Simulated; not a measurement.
# V_O in MgO: formation energy and charge states

An O vacancy (V_O) in MgO (Fm3̄m), in a supercell of 54 atoms. The total energies were computed with r²SCAN. Formation energies are given under O-rich conditions. The solid line is the lowest formation energy, dotted lines continue each charge state, and the slope is the charge.

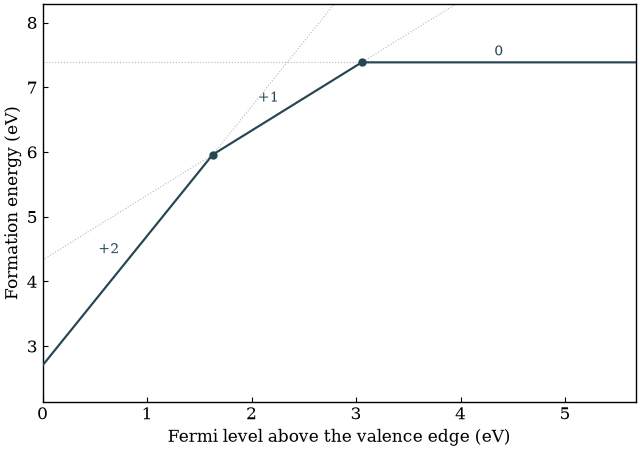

As the Fermi level rises through the gap, the lowest state goes +2 → +1 → 0. The transition levels are ε(+2/+1) = 1.63 eV and ε(+1/0) = 3.05 eV above the valence edge.

| charge state | formation energy at the valence edge (eV) | at the conduction edge (eV) |
| --- | --- | --- |
| +2 | 2.70 | 14.06 |
| +1 | 4.33 | 10.01 |
| 0 | 7.38 | 7.38 |

Charge states from +2 to −1 were run. In charge state −1 carriers would sit in a band of the host, so it is left out. Charged states carry corrections for the periodic images and the potential's zero, of up to 0.69 eV. The gap is 5.68 eV in r²SCAN, as a rule still less than the measured one. Compounds other than the host aren't considered in these limits.

Measured cost of this study's runs, whether or not they are used above, all on 4 threads of Arm Neoverse V2, shared host:

| run | level | formula | atoms | charge | k-mesh | cutoff | runs | wall time |
| --- | --- | --- | --- | --- | --- | --- | --- | --- |
| relaxation of atoms | r2SCAN, spin-polarised | Mg27O26 | 53 | -1 | 1×1×1 | 500 eV | 1 | 1.9 min |
| relaxation of atoms | r2SCAN | Mg27O26 | 53 | 0 | 1×1×1 | 500 eV | 1 | 42 s |
| relaxation of atoms | r2SCAN, spin-polarised | Mg27O26 | 53 | +1 | 1×1×1 | 500 eV | 1 | 98 s |
| relaxation of atoms | r2SCAN | Mg27O26 | 53 | +2 | 1×1×1 | 500 eV | 1 | 47 s |
| SCF and bands | r2SCAN | MgO | 2 | 0 | 3×3×3 | 500 eV | 1 | 0.75 s |
| SCF and fields at the nuclei, from a saved state | r2SCAN, spin-polarised | Mg27O26 | 53 | -1 | 2×2×2 | 500 eV | 1 | 2.1 min |
| SCF, from a saved state | r2SCAN | Mg27O26 | 53 | 0 | 2×2×2 | 500 eV | 4 | 47 to 51 s each |
| SCF and fields at the nuclei, from a saved state | r2SCAN, spin-polarised | Mg27O26 | 53 | +1 | 2×2×2 | 500 eV | 1 | 2 min |
| SCF, from a saved state | r2SCAN | Mg27O26 | 53 | +2 | 2×2×2 | 500 eV | 1 | 54 s |
| SCF and bands | r2SCAN | MgO | 2 | 0 | 6×6×6 | 500 eV | 1 | 0.9 s |
| place-levels (post-processing) | r2SCAN | Mg27O26 | 53 | 0 | – | – | 1 | 0.37 s |

Each time is that of one step. Some steps read the files of earlier runs, which need not all be listed here.
